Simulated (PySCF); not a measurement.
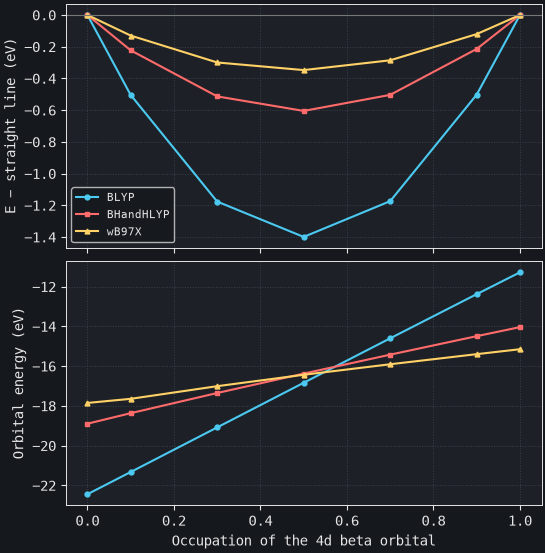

One 4d beta orbital of Rh⁺ ([Kr] 4d⁸) is emptied in steps. The plot gives the energy less the straight line between the integer ends; the lower panel gives the orbital energy. PySCF, jorge-DZP-DKH, spin-free X2C-1e, unrestricted single determinants, no spin-orbit coupling.

Q: What do the curves say about each method?

A: BLYP: convex (delocalisation error), largest departure −1.4 eV, removal energy 16.84 eV, orbital energy from −11.3 eV when full to −22.4 eV when empty; BHandHLYP: convex (delocalisation error), largest departure −0.60 eV, removal energy 16.40 eV, orbital energy from −14.0 eV when full to −18.9 eV when empty; wB97X: convex (delocalisation error), largest departure −0.35 eV, removal energy 16.48 eV, orbital energy from −15.1 eV when full to −17.9 eV when empty. The NIST semi-empirical removal energy is 18.08 eV. The exact energy is a straight line between whole electron numbers.
